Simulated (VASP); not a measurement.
# Driving VASP from ASE on GePd, part 2 of 4

Do ASE scripts that read GePd from different structure formats give one answer, and do several routes find one equilibrium volume? All runs use PBEsol. Left out of this account: 1 further run (self-consistent run: a reference on another mesh). The start is a cell from a database of measured crystal structures.

VASP 6.6.1; PBEsol; plane waves and PAW (Ge_d, Pd).

So far. Step 2 (Self-consistent run (PBEsol, through ASE)): The pressure is 3.50 GPa and the largest force 2.257 eV/Å, so the cell is not at a minimum at these settings.

### Step 3. Total energy, forces and stress (PBEsol, through ASE)

The single point through ASE, with the structure read from a CIF with its space group. The mesh changes to 5×8×5, so this is no clean test of the format.

run.py

```python
import numpy as np
from ase.calculators.vasp import Vasp
from ase.io import read
from ase.dft.bandgap import bandgap

atoms = read('GePd.cif')

calc = Vasp(
    xc='pbesol',
    pp='PBE',
    prec='Accurate',
    encut=410,
    ediff=1e-06,
    nelm=100,
    ismear=-1,
    sigma=0.05,
    lreal=False,
    algo='Normal',
    nbands=59,
    lasph=True,
    lorbit=11,
    lwave=False,
    lcharg=False,
    kpar=8,
    isif=2,
    pp_version='64',
    setups={'Ge': '_d', 'Pd': ''},
    kpts=(5, 8, 5),
    gamma=True,
    txt='vasp.out',
)
atoms.calc = calc

print("energy (eV):", round(atoms.get_potential_energy(), 6))
print("Fermi level (eV):", round(calc.get_fermi_level(), 4))
print("forces (eV/A):")
print(np.round(atoms.get_forces(), 4))
print("stress (GPa, Voigt, tension positive):", np.round(atoms.get_stress() * 160.21766, 3))
gap, p1, p2 = bandgap(calc, direct=False)
print("gap on the mesh (eV):", round(gap, 4))
```

GePd.cif

```cif
data_GePd
_cell_length_a 5.78200000
_cell_length_b 3.48100000
_cell_length_c 6.25900000
_cell_angle_alpha 90.00000000
_cell_angle_beta 90.00000000
_cell_angle_gamma 90.00000000
_space_group_name_H-M_alt 'Pnma'
_space_group_name_Hall '-P 2ac 2n'
_space_group_IT_number 62
loop_
_space_group_symop_operation_xyz
'x,y,z'
'-x,-y,-z'
'-x+1/2,-y,z+1/2'
'x+1/2,y,-z+1/2'
'x+1/2,-y+1/2,-z+1/2'
'-x+1/2,y+1/2,z+1/2'
'-x,y+1/2,-z'
'x,-y+1/2,z'
loop_
_atom_site_label
_atom_site_type_symbol
_atom_site_symmetry_multiplicity
_atom_site_Wyckoff_symbol
_atom_site_fract_x
_atom_site_fract_y
_atom_site_fract_z
_atom_site_occupancy
Ge1 Ge 4 c 0.8100000000 0.7500000000 0.5750000000 1
Pd1 Pd 4 c 0.9950000000 0.7500000000 0.1660000000 1
```

The projector-augmented-wave data sets are Ge_d and Pd (PBE family, release 64).

Run with:

```
> export ASE_VASP_COMMAND="mpirun -np 8 vasp_std"
> python run.py
```

The log of the run:

```text
energy (eV): -46.944238
Fermi level (eV): 9.2534
forces (eV/A):
[[ 1.1164  0.      0.4873]
 [-1.1164  0.     -0.4873]
 [-1.1164 -0.      0.4873]
 [ 1.1164  0.     -0.4873]
 [-0.2206 -0.      2.2428]
 [ 0.2206 -0.     -2.2428]
 [ 0.2206 -0.      2.2428]
 [-0.2206 -0.     -2.2428]]
stress (GPa, Voigt, tension positive): [-4.594 -2.003 -4.045 -0.    -0.    -0.   ]
gap on the mesh (eV): 0.0
```

The job ended after 26 s (8 MPI ranks of Intel Xeon 6975P-C (Granite Rapids), shared host; peak memory 2.5 GiB; 3 min of CPU time).

The INCAR that ASE wrote:

```
ENCUT = 410.000000
SIGMA = 0.050000
EDIFF = 1.00e-06
ALGO = Normal
GGA = PS
PREC = Accurate
ISIF = 2
ISMEAR = -1
KPAR = 8
LORBIT = 11
NBANDS = 59
NELM = 100
LASPH = .TRUE.
LCHARG = .FALSE.
LWAVE = .FALSE.
LREAL = .FALSE.
```

The KPOINTS that ASE wrote:

```
KPOINTS created by Atomic Simulation Environment
0
Gamma
5 8 5
0 0 0
```

VASP's own log, vasp.out:

```text
[banner, memory and clock lines left out]
running    8 mpi-ranks, on    1 nodes
 distrk:  each k-point on    1 cores,    8 groups
 distr:  one band on    1 cores,    1 groups

 POSCAR found type information on POSCAR GePd
 POSCAR found :  2 types and       8 ions
 [... a notice as in an earlier step ...]

 [... a notice as in an earlier step ...]

 LDA part: xc-table for (Slater+PW92), standard interpolation
 POSCAR, INCAR and KPOINTS ok, starting setup
 FFT: planning ... GRIDC
 FFT: planning ... GRID_SOFT
 FFT: planning ... GRID
 WAVECAR not read
 entering main loop
       N       E                     dE             d eps       ncg     rms          rms(c)
DAV:   1     0.106025306785E+04    0.10603E+04   -0.35899E+04  6983   0.368E+03
DAV:   2     0.146828513754E+03   -0.91342E+03   -0.87194E+03  5310   0.950E+02
DAV:   3    -0.351563936003E+02   -0.18198E+03   -0.17257E+03  5524   0.221E+02
DAV:   4    -0.483854447106E+02   -0.13229E+02   -0.12924E+02  6187   0.697E+01
DAV:   5    -0.487705389184E+02   -0.38509E+00   -0.38404E+00  5889   0.125E+01    0.186E+01
DAV:   6    -0.473503693345E+02    0.14202E+01   -0.73497E+00  6173   0.151E+01    0.821E+00
DAV:   7    -0.470369346379E+02    0.31343E+00   -0.11440E+00  5917   0.860E+00    0.485E+00
DAV:   8    -0.469598648158E+02    0.77070E-01   -0.24908E-01  5998   0.268E+00    0.755E-01
DAV:   9    -0.469546943134E+02    0.51705E-02   -0.27246E-02  6993   0.149E+00    0.331E-01
DAV:  10    -0.469539428093E+02    0.75150E-03   -0.52473E-03  6029   0.497E-01    0.897E-02
DAV:  11    -0.469539810987E+02   -0.38289E-04   -0.65771E-04  5763   0.176E-01    0.461E-02
DAV:  12    -0.469539914690E+02   -0.10370E-04   -0.48191E-05  6894   0.529E-02    0.115E-02
DAV:  13    -0.469539885682E+02    0.29008E-05   -0.57123E-06  4961   0.152E-02    0.377E-03
DAV:  14    -0.469539882737E+02    0.29448E-06   -0.83081E-07  3063   0.491E-03
   1 F= -.46953988E+02 E0= -.46944238E+02  d E =-.195010E-01
```

Parts of OUTCAR (step 3):

```text
 Found     45 irreducible k-points:

   NELECT =      96.0000    total number of electrons

 E-fermi :   9.2534

 k-point     1 :       0.0000    0.0000    0.0000
  band No.  band energies     occupation
    ...
     45       7.0509      2.00000
     46       7.2580      2.00000
     47       8.2905      2.00000
     48       9.0814      1.93784
     49       9.2704      0.83183
     50       9.8682      0.00001
     51      12.9599      0.00000
     52      13.0577      0.00000
     53      13.0936      0.00000
     54      13.6221      0.00000
    ...

 k-point     2 :       0.2000    0.0000    0.0000
  band No.  band energies     occupation
    ...
     43       6.8223      2.00000
     44       6.9179      2.00000
     45       6.9999      2.00000
     46       7.2624      2.00000
     47       7.8652      2.00000
     48       9.5373      0.00682
     49       9.7961      0.00004
     50      10.9078      0.00000
     51      12.2315      0.00000
     52      12.8613      0.00000
    ...

  Total        3.6122046      1.5746155      3.1802735     -0.0000000      0.0000000      0.0000000
  in kB       45.9405156     20.0261771     40.4471564     -0.0000000      0.0000000      0.0000000
  external PRESSURE =      35.4712830 kB  Pullay stress =       0.0000000 kB

 POSITION                                       TOTAL-FORCE (eV/Angst)
 -----------------------------------------------------------------------------------
      4.68342      2.61075      3.59893         1.116396      0.000000      0.487277
      1.09858      0.87025      2.66007        -1.116396      0.000000     -0.487277
      3.98958      0.87025      0.46943        -1.116396     -0.000000      0.487277
      1.79242      2.61075      5.78957         1.116396      0.000000     -0.487277
      5.75309      2.61075      1.03899        -0.220596     -0.000000      2.242830
      0.02891      0.87025      5.22001         0.220596     -0.000000     -2.242830
      2.91991      0.87025      4.16849         0.220596     -0.000000      2.242830
      2.86209      2.61075      2.09051        -0.220596     -0.000000     -2.242830
 -----------------------------------------------------------------------------------
    total drift:                               -0.000000     -0.000000      0.000000

  FREE ENERGIE OF THE ION-ELECTRON SYSTEM (eV)
  ---------------------------------------------------
  free  energy   TOTEN  =       -46.9539882737 eV

  energy  without entropy=      -46.9344872483  energy(sigma->0) =      -46.94423776

 total charge
# of ion       s       p       d       tot
------------------------------------------
    1        1.157   1.107  10.074  12.338
    2        1.157   1.107  10.074  12.338
    3        1.157   1.107  10.074  12.338
    4        1.157   1.107  10.074  12.338
    5        0.492   0.611   8.607   9.709
    6        0.492   0.611   8.607   9.709
    7        0.492   0.611   8.607   9.709
    8        0.492   0.611   8.607   9.709
--------------------------------------------------
tot          6.595   6.869  74.725  88.189

[... 8 parts as in an earlier step ...]

[... 6 further parts left out ...]
```

This step gave:

```yaml
free_energy_toten: -46.95 eV
energy_at_zero_smearing: -46.94 eV
fermi_energy: 9.253 eV
pressure: 3.547 GPa
```

Force by atom:

```tsv
atom	x (eV/Å)	y (eV/Å)	z (eV/Å)	size
Ge1	1.12	0.00	0.49	1.22
Ge2	-1.12	0.00	-0.49	1.22
Ge3	-1.12	0.00	0.49	1.22
Ge4	1.12	0.00	-0.49	1.22
Pd5	-0.22	0.00	2.24	2.25
Pd6	0.22	0.00	-2.24	2.25
Pd7	0.22	0.00	2.24	2.25
Pd8	-0.22	0.00	-2.24	2.25
```

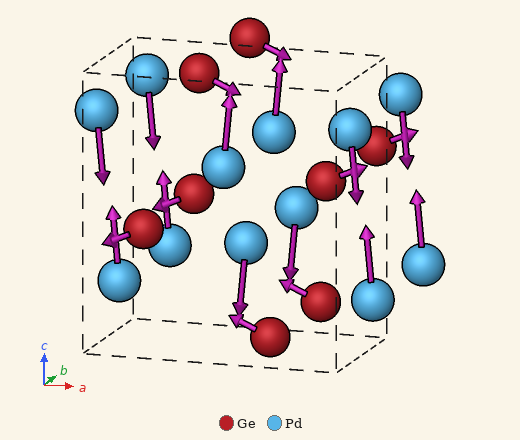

Force as arrows, the longest 2.25 eV/Å. 1×2×1 cells are drawn. Some periodic images of atoms are drawn too.

The energy lies +2.59 meV an atom from the first script, on another mesh.

(Part 2 of 4 ends here.)

[Lines on the potential files, build, host, timing and source positions are cut from VASP's logs without a mark.]

[Logs are printed without paths, hosts, clocks, repeated set-up lines and the standing remarks that a program may print on its own settings, such as how far it seeks lower states.]

[Hosts, paths, dates, database ids (printed as entryN), source tags and the programs' standing remarks are cut or masked in the printed files.]

[A measured line is paired with the nearest computed mode of its activity, which favours agreement.]

[In band tables of VASP the shares of atoms and orbitals are scaled to a sum of 1 inside the atoms' spheres.]
